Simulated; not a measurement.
## Pr (P6_3/mmc): phonon-mediated transition temperature

Aim: the phonon-mediated transition temperature of Pr (P6_3/mmc) at ambient pressure, over a range of μ*. The cell shown first is a relaxed one, from steps not shown here.

Main program and level: unnamed code; DFT PBE, scalar-relativistic, plane waves, norm-conserving pseudopotentials, 4f of the trivalent lanthanide in the core.

## 1. The cell after earlier relaxation steps

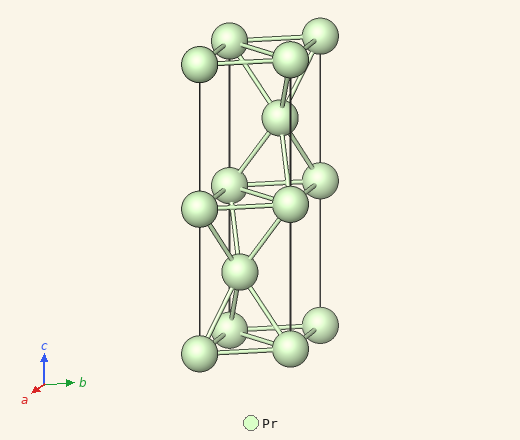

The cell as given, slightly off an axis (praseodymium light green). Some periodic images of atoms are drawn too.

## 2. Coupling and resistivity: q 3×3×1, k 6×6×2, scattering 12×12×8

The run that gives the couplings also evaluates McMillan's and Allen and Dynes's formulas and, where asked, the Eliashberg equations, over a range of μ*.

input.yaml reads:

```yaml
crystal:
  lattice:
    - [3.7272092444, 0.0, 0.0]
    - [-1.8636046222, 3.2278578909, 0.0]
    - [0.0, 0.0, 12.093180936]
  atoms:
    - { symbol: Pr, position: [0.0, 0.0, 0.0] }
    - { symbol: Pr, position: [0.0, 0.0, 0.5] }
    - { symbol: Pr, position: [0.3333333333, 0.6666666667, 0.75] }
    - { symbol: Pr, position: [0.6666666667, 0.3333333333, 0.25] }
kpoints:
  mp_grid: { grid: [6, 6, 2] }
hamiltonian:
  xc: pbe
  pseudopotentials:
    kind: nc
    paw: { Pr: "pseudopotentials/pbe/nc/lanthanide_3plus/Pr.nc.paw" }
scf:
  occupations: { method: methfessel_paxton, width: 0.2 }
output:
  eigenvalues: true
phonons:
  method: dfpt
  qmesh: [3, 3, 1]
  temperatures: { t_max: 1000, t_step: 50 }
  qpath:
    path:
      - [[0.0, 0.0, 0.0], [0.5, 0.0, 0.0], [0.33333333, 0.33333333, 0.0], [0.0, 0.0, 0.0], [0.0, 0.0, 0.5], [0.5, 0.0, 0.5], [0.33333333, 0.33333333, 0.5], [0.0, 0.0, 0.5]]
      - [[0.5, 0.0, 0.5], [0.5, 0.0, 0.0]]
      - [[0.33333333, 0.33333333, 0.5], [0.33333333, 0.33333333, 0.0]]
    npoints: 10
  electrical_resistivity:
    mesh: [12, 12, 8]
    temperatures: [20.0, 50.0, 80.0, 100.0, 150.0, 200.0, 273.0, 300.0, 400.0, 500.0, 600.0, 800.0]
  superconductivity: { mesh: [12, 12, 8] }
```

Started as:

```bash
$ dft run input.yaml --threads 8 --pin off --max-ram 20480MiB --backend cpu --events-out ev --progress --plain --runs-dir out
```

Numbers of over 12 decimals in the logs are rounded to 6 here.

The log of the run:

```text
Warning: phonons: the dynamical matrix that this run interpolates holds no multipole term above the dipole-dipole one, and a site of this crystal is no centre of inversion, so its interpolated transverse optical and acoustic branches and sound speeds can stay off near Gamma, and the density of states and the thermodynamics with them. What a run solves at a wave vector of phonons.qpoints, Gamma apart, where the deck admits one, is free of this, and under fd what a larger phonons.supercell samples
Engine: dft, aarch64-unknown-linux-gnu
Pseudopotentials: kind: nc
Pseudopotential: Pr, nc, valence charge 11, recommended cutoff 653.07327 eV (normal), <dir>
Functional definition: PBE
  parameter kappa = 0.804
  parameter beta = 0.066725
  exchange = pbe_x(kappa = kappa, mu = beta*pi^2/3)
  correlation = pbe_c(beta = beta)
Crystal: 4 atoms, lattice volume = 145.492 Å³
Basis set: ecut = 653.07327 eV, 5565 PW (Γ), exchange–correlation on 64×64×216 points (8 copies of the dense FFT grid, shifted against one another)
Bands: 27, of which v1, the nominal top of the filled ones, is band 22 counted from 1 (21 counted from 0)
Symmetry: 24 space group operations
k-points: 14 of 72
Non-local potential: Pr, projectors of the file, l = 0: 2, l = 1: 2, l = 2: 2, l = 3: 1
Initial density: superposition of atomic densities (chi_scale 0.1, normalization cell)
Initial wavefunctions: pseudopotential atomic-orbital guess
Functional: x = pbe(κ = 0.804, μ = 0.219515), c = pbe(β = 0.066725)
SCF iter   1: F=—  HF=-4010.360302 eV  |F-HF|=—  |Δ(HF+E_count)|=         —  Δρ=8.86e-3  dr2=1.45e-1  ethr=3.10e-3  ⟨swp⟩=4.9  Hψ=3120  notcnv=0
automatic band count: the SCF goes on with 32 bands, as 27 were too few: they end inside the smearing window of the response
preconditioner: auto → Resta (q_TF=auto, 2.235 Å⁻¹)  ε∞=15.9  [insulator: Δε(μ)=0.171 eV  Ē_g=2.759 eV  σ=0.200 eV  W_gap=0.64  n_scr=38 (ndim 8)  ℏωp=10.7 eV  f_vac=0.000  D(μ)=2.81/eV (n_scr^D=6)  ε∞_Penn≈15.9]
SCF iter   2: F=—  HF=-4010.319126 eV  |F-HF|=—  |Δ(HF+E_count)|=   4.12e-2  S|Δr|=    0.00e0  Δρ=5.51e-3  dr2=5.77e-2  ethr=3.30e-4  ⟨swp⟩=1.1  Hψ=575  notcnv=0
SCF iter   3: F=—  HF=-4010.301510 eV  |F-HF|=—  |Δ(HF+E_count)|=   1.76e-2  S|Δr|=    0.00e0  Δρ=1.47e-3  dr2=1.79e-3  ethr=1.31e-4  ⟨swp⟩=2.0  Hψ=724  notcnv=0
SCF iter   4: F=—  HF=-4010.301026 eV  |F-HF|=—  |Δ(HF+E_count)|=   4.83e-4  S|Δr|=    0.00e0  Δρ=3.64e-4  dr2=2.95e-4  ethr=4.06e-6  ⟨swp⟩=2.0  Hψ=728  notcnv=0
SCF iter   5: F=—  HF=-4010.301031 eV  |F-HF|=—  |Δ(HF+E_count)|=   4.15e-6  S|Δr|=    0.00e0  Δρ=2.96e-4  dr2=8.77e-5  ethr=6.69e-7  ⟨swp⟩=1.1  Hψ=422  notcnv=0
SCF iter   6: F=—  HF=-4010.300987 eV  |F-HF|=—  |Δ(HF+E_count)|=   4.34e-5  S|Δr|=    0.00e0  Δρ=2.92e-5  dr2=5.89e-7  ethr=1.99e-7  ⟨swp⟩=2.0  Hψ=710  notcnv=0
SCF iter   7: F=—  HF=-4010.301145 eV  |F-HF|=—  |Δ(HF+E_count)|=   1.57e-4  S|Δr|=    0.00e0  Δρ=3.66e-6  dr2=2.61e-8  ethr=1.34e-9  ⟨swp⟩=2.1  Hψ=715  notcnv=0
SCF iter   8: F=—  HF=-4010.301145 eV  |F-HF|=—  |Δ(HF+E_count)|=   2.90e-9  S|Δr|=    0.00e0  Δρ=5.64e-7  dr2=8.21e-10  ethr=5.92e-11  ⟨swp⟩=2.5  Hψ=742  notcnv=0
SCF iter   9: F=-4010.301145 eV  HF=-4010.301145 eV  |F-HF|=4.55e-13  |Δ(HF+E_count)|=  5.68e-11  S|Δr|=    0.00e0  Δρ=9.19e-8  dr2=8.45e-12  ethr=1.00e-12  ⟨swp⟩=9.6  Hψ=2490  notcnv=0
SCF 1 converged in 9 iterations: F = -4010.301145 eV  dr2 = 8.45e-12
Initial density: read from a saved state, or passed on in memory by an earlier SCF of this step, an earlier step, the calling program or the single point that the run made first
iter 1 solved again at ethr=4.99e-7 eV; its pass at ethr=3.10e-3 eV (dr2=2.19e-4 eV) is discarded
[...]
eigensolver tolerance schedule: the retry pair's looser diagonalisation over-reported the residual by 170824.71 of it (diagonalisation noise at an unbounded share of the residual, at the tolerance the schedule requests for it); recorded, not acted on — ethr = c·dr2/N_el stays at c = 1.0e-1
preconditioner: auto → Resta (q_TF=auto, 2.235 Å⁻¹)  ε∞=31.3  [insulator: Δε(μ)=0.162 eV  Ē_g=1.938 eV  σ=0.200 eV  W_gap=0.62  n_scr=38 (ndim 8)  ℏωp=10.7 eV  f_vac=0.000  D(μ)=2.84/eV (n_scr^D=6)  ε∞_Penn≈31.3]
[...]
SCF iter   5: F=-4010.301145 eV  HF=-4010.301145 eV  |F-HF|=9.09e-13  |Δ(HF+E_count)|=  1.46e-11  S|Δr|=    0.00e0  Δρ=3.44e-8  dr2=2.45e-12  ethr=1.00e-12  ⟨swp⟩=2.1  Hψ=1120  notcnv=0
SCF 2 converged in 5 iterations: F = -4010.301145 eV  dr2 = 2.45e-12
phonons: the bands overlap, so this run is a metal and interpolates without the dipole-dipole term. If the crystal is really an insulator or semiconductor, its LO-TO splitting is missing
NSCF: frozen V_eff on 14 k-points
WARN: eigensolver did not converge in 2 slots of this pass, the one above among them; of largest residual over every band (k=6): 1 band(s) unlocked (lowest unlocked band 31, counted from 0; max residual 9.42e-4 eV among the unlocked bands, 9.42e-4 eV over every band); of lowest unlocked band (k=2): band 31
NSCF: frozen V_eff on 26 k-points
DFPT response loops at q = (0, 0, 0) (fractional): preconditioner auto → Kerker (q_TF=auto, 2.235 Å⁻¹) (partly filled bands, converged f_vac=0.000); β = 1.00, the filter's whole step (`scf.mixing.beta` (0.50) is not read by the response loops under this deck's `scf.mixing.preconditioner`; to damp them name `kerker` or `kerker_dos`, under which they read `scf.mixing.beta`, and type it under 1.00, their step now; both keys bind the ground state too); Broyden in place of MSR1
NSCF: frozen V_eff on 84 k-points
DFPT response loops at q = (0, 0.333333, 0) (fractional): mixed as the last ones told, above
NSCF: frozen V_eff on 84 k-points
DFPT response loops at q = (0.333333, 0.333333, 0) (fractional): mixed as the last ones told, above
Bands: 32, of which v1, the nominal top of the filled ones, is band 22 counted from 1 (21 counted from 0)
SCF iter   1: F=—  HF=-4010.360302 eV  |F-HF|=—  |Δ(HF+E_count)|=         —  Δρ=8.86e-3  dr2=1.45e-1  ethr=3.10e-3  ⟨swp⟩=4.9  Hψ=1657  notcnv=0
SCF iter   2: F=—  HF=-4010.319126 eV  |F-HF|=—  |Δ(HF+E_count)|=   4.12e-2  S|Δr|=    0.00e0  Δρ=5.51e-3  dr2=5.77e-2  ethr=3.30e-4  ⟨swp⟩=1.1  Hψ=575  notcnv=0
SCF iter   3: F=—  HF=-4010.301510 eV  |F-HF|=—  |Δ(HF+E_count)|=   1.76e-2  S|Δr|=    0.00e0  Δρ=1.47e-3  dr2=1.79e-3  ethr=1.31e-4  ⟨swp⟩=2.0  Hψ=724  notcnv=0
SCF iter   4: F=—  HF=-4010.301026 eV  |F-HF|=—  |Δ(HF+E_count)|=   4.83e-4  S|Δr|=    0.00e0  Δρ=3.64e-4  dr2=2.95e-4  ethr=4.06e-6  ⟨swp⟩=2.0  Hψ=728  notcnv=0
[...]
50.00      7.2712e0              no      8.5351e0      8.5351e0      4.7435e0        7.7253e0          7.2683e0
     80.00      1.4456e1              no      1.6986e1      1.6986e1      9.3969e0        1.4821e1          1.4462e1
    100.00      1.8977e1              no      2.2301e1      2.2301e1      1.2330e1        1.9355e1          1.8989e1
    150.00      2.9767e1              no      3.4975e1      3.4975e1      1.9349e1        3.0280e1          2.9795e1
    200.00      4.0182e1              no      4.7199e1      4.7199e1      2.6148e1        4.0890e1          4.0229e1
    273.00      5.5062e1              no      6.4638e1      6.4638e1      3.5911e1        5.6108e1          5.5137e1
    300.00      6.0509e1              no      7.1010e1      7.1010e1      3.9506e1        6.1692e1          6.0595e1
    400.00      8.0562e1              no      9.4394e1      9.4394e1      5.2898e1        8.2292e1          8.0689e1
    500.00      1.0058e2              no      1.1756e2      1.1756e2      6.6611e1        1.0289e2          1.0075e2
    600.00      1.2062e2              no      1.4053e2      1.4053e2      8.0800e1        1.2355e2          1.2087e2
    800.00      1.6054e2              no      1.8546e2      1.8546e2      1.1068e2        1.6491e2          1.6106e2
  mean free path at 20 K (of a tensor a third of its trace): 252 nm by what each carries, 192 by the Fermi surface alone
  mean free path at 50 K (of a tensor a third of its trace): 21.5 nm by what each carries, 18.5 by the Fermi surface alone
  Hall coefficient in a weak field at 50 K (a third of the trace): -1.821e-11 m³/C (as a tensor it moves by 44.1 % between the two finest meshes); by each state's relaxation time: (none: it, or that of a finer mesh, parts from a neighbouring mesh's by over half of the finer one's); by a constant relaxation time: -6.053e-11 m³/C
  mean free path at 80 K (of a tensor a third of its trace): 10.5 nm by what each carries, 9.33 by the Fermi surface alone
  Hall coefficient in a weak field at 80 K (a third of the trace): -1.293e-11 m³/C (as a tensor it moves by 39.5 % between the two finest meshes); by each state's relaxation time: -2.159e-11 m³/C; by a constant relaxation time: -6.125e-11 m³/C
  mean free path at 100 K (of a tensor a third of its trace): 7.98 nm by what each carries, 7.10 by the Fermi surface alone
  Hall coefficient in a weak field at 100 K (a third of the trace): -1.265e-11 m³/C (as a tensor it moves by 37.2 % between the two finest meshes); by each state's relaxation time: -2.124e-11 m³/C; by a constant relaxation time: -6.119e-11 m³/C
  mean free path at 150 K (of a tensor a third of its trace): 5.08 nm by what each carries, 4.53 by the Fermi surface alone
  Hall coefficient in a weak field at 150 K (a third of the trace): -1.201e-11 m³/C (as a tensor it moves by 31.9 % between the two finest meshes); by each state's relaxation time: -2.038e-11 m³/C; by a constant relaxation time: -5.842e-11 m³/C
  mean free path at 200 K (of a tensor a third of its trace): 3.78 nm by what each carries, 3.35 by the Fermi surface alone
  Hall coefficient in a weak field at 200 K (a third of the trace): -8.377e-12 m³/C (as a tensor it moves by 30.2 % between the two finest meshes); by each state's relaxation time: -1.654e-11 m³/C; by a constant relaxation time: -5.242e-11 m³/C
  mean free path at 273 K (of a tensor a third of its trace): 2.78 nm by what each carries, 2.45 by the Fermi surface alone
  Hall coefficient in a weak field at 273 K (a third of the trace): 5.908e-13 m³/C (as a tensor it moves by 35.8 % between the two finest meshes); by each state's relaxation time: -7.346e-12 m³/C; by a constant relaxation time: (none: it, or that of a finer mesh, parts from a neighbouring mesh's by over half of the finer one's)
  mean free path at 300 K (of a tensor a third of its trace): 2.54 nm by what each carries, 2.23 by the Fermi surface alone
  mean free path at 400 K (of a tensor a third of its trace): 1.93 nm by what each carries, 1.67 by the Fermi surface alone
  mean free path at 500 K (of a tensor a third of its trace): 1.56 nm by what each carries, 1.33 by the Fermi surface alone
  mean free path at 600 K (of a tensor a third of its trace): 1.31 nm by what each carries, 1.11 by the Fermi surface alone
  mean free path at 800 K (of a tensor a third of its trace): 0.991 nm by what each carries, 0.829 by the Fermi surface alone
  the resistivity times a path that all electrons share, by the Fermi surface of the deck's mesh alone (a third of the trace): 1.305e-15 Ω·m²
  not converged in the mesh (λ; λ_tr; the resistivity at 20 K by 4.08 %; the resistivity at 50 K by 2.74 %; the resistivity at 80 K by 4.43 %; the resistivity at 100 K by 5.15 %; the resistivity at 150 K by 6.41 %; the resistivity at 200 K by 7.36 %; the resistivity at 273 K by 8.64 %; the resistivity at 300 K by 9.12 %; the resistivity at 400 K by 10.75 %; the resistivity at 500 K by 12.00 %; the resistivity at 600  [...]
  vibrations of 9 cells: unjudged by the run; compare a larger repeat
  the changes of the potential over all sites missed a rigid shift's by 0.00 % (the site terms' by 0.00 %)
  at the force constants' own smearing the fine mesh and the k-points of their solves give squared frequencies that differ by 30.8 % of the larger at the most, at (0.3333, 0.3333, 0)
--- Superconductivity: potentials and phonons of a 3×3×1 supercell ---
           mesh         λ    ħω_log (meV)  μ* declared at (meV)
        12×12×8    0.8099           7.915                8.595
          6×6×4    0.7856           8.206                8.853
  λ by the species' shares of the modes' patterns: Pr 0.8099
  with the Fermi level up to 13.5 meV (the hardest mode) off, states and modes as they are: density of states 2.8169 to 2.8738 /eV of one spin and cell, λ 0.7930 to 0.8215
  transition temperature on the deck's mesh (K), isotropic and anisotropic, restricted to the Fermi surface (FSR) and over the full bandwidth (FBW), and the last with the density of states resolved in a narrower window:
        μ*   McMillan   Allen–Dynes      iso. FSR      iso. FBW    aniso. FSR    aniso. FBW  narrow window
      0.08      4.997         5.230         5.079         5.079         5.194         5.196          5.195
      0.10      4.413         4.601         4.398         4.399         4.514         4.516          4.515
      0.12      3.851         4.002         3.760         3.761         3.876         3.878          3.877
      0.13      3.580         3.714         3.458         3.459         3.574         3.576          3.575
      0.14      3.315         3.435         3.168         3.169         3.283         3.285          3.284
      0.16      2.809         2.904         2.626         2.626         2.738         2.740          2.739
      0.20      1.903         1.958         1.700         1.699         1.804         1.804          1.805
  isotope coefficients −∂ln Tc/∂ln M under μ* = 0.13, the force constants as they are, of the isotropic transitions restricted to the Fermi surface and over the full bandwidth: Pr 0.428 and 0.427
  gaps at the Fermi level over the full bandwidth under μ* = 0.1, 1.129 K: 0.526 to 0.900 meV
  gaps at the Fermi level over the full bandwidth under μ* = 0.13, 0.894 K: 0.398 to 0.713 meV
  gaps at the Fermi level over the full bandwidth under μ* = 0.16, 0.685 K: 0.290 to 0.549 meV
  not converged in the mesh (λ): between neighbouring meshes, the two finest first, λ moves by 3.00 % and the anisotropic transition temperature over the full bandwidth at μ* = 0.13 by 2.96 %; converged means that the two finest part by at most 2.00 % and 5.00 %
  vibrations of 9 cells: unjudged by the run; compare a larger repeat
  the changes of the potential over all sites missed a rigid shift's by 0.00 % (the site terms' by 0.00 %)
  at the force constants' own smearing the fine mesh and the k-points of their solves give squared frequencies that differ by 30.8 % of the larger at the most, at (0.3333, 0.3333, 0)
[key lines of the parts left out:]
SCF converged after 9 iterations
Free energy (F): -4010.301145 eV
Fermi energy:    10.642076 eV
```

The job ended after 4.8 min (8 threads of Arm Neoverse V2, shared host; peak memory 4.5 GiB).

Reading the cycles: dr2 is the Hartree energy of the density residual (eV), the measure of convergence; HF is the Harris–Foulkes estimate of the energy, which meets the free energy F at convergence.

This run has no spin polarisation, although Pr can carry a moment.

This step gave:

```yaml
volume_per_atom: 36.37 Å³/atom
metallic_on_mesh: yes
gap_on_the_k_mesh: 0 eV
zero_point_energy: 0.05757 eV/cell
share_of_modes_beyond_3i_cm_minus1_on_the_dense_interpolated_mesh: 0
highest_frequency: 118 cm⁻¹
debye_temperature_second_moment: 149 K
resistivity_at_300_k: 60.51 μΩ cm, mean of the axes
electron_phonon_coupling_constant: 0.8099
density_of_states_at_the_fermi_level: 2.851 states/eV a spin and cell
logarithmic_mean_frequency_weighted_by_the_coupling: 7.915 meV
transport_coupling_constant_lambda_tr: 0.8331, 0.8331, 0.7467 (xx, yy, zz)
drude_plasma_energy: 3.681, 3.681, 4.674 eV (xx, yy, zz)
resistivity_times_mean_free_path: 14.39, 14.39, 10.36 × 10⁻¹⁶ Ω m² (xx, yy, zz)
second_moment_phonon_energy_omega: 8.595 meV
```

Transition temperatures:

```tsv
μ*	McMillan Tc (K)	Allen–Dynes Tc (K)	isotropic Fermi-surface Tc (K)	isotropic full bandwidth Tc (K)	anisotropic Fermi-surface Tc (K)	anisotropic full bandwidth Tc (K)	anisotropic narrow window Tc (K)
0.08	5	5.23	5.08	5.08	5.19	5.2	5.19
0.1	4.41	4.6	4.4	4.4	4.51	4.52	4.51
0.12	3.85	4	3.76	3.76	3.88	3.88	3.88
0.13	3.58	3.71	3.46	3.46	3.57	3.58	3.57
0.14	3.32	3.44	3.17	3.17	3.28	3.28	3.28
0.16	2.81	2.9	2.63	2.63	2.74	2.74	2.74
0.2	1.9	1.96	1.7	1.7	1.8	1.8	1.8
```

(Continued in part 2 of 2.)

[Logs are printed without paths, hosts, clocks, repeated set-up lines and the standing remarks that a program may print on its own settings, such as how far it seeks lower states.]

[Hosts, paths, dates, database ids (printed as entryN), source tags and the programs' standing remarks are cut or masked in the printed files.]
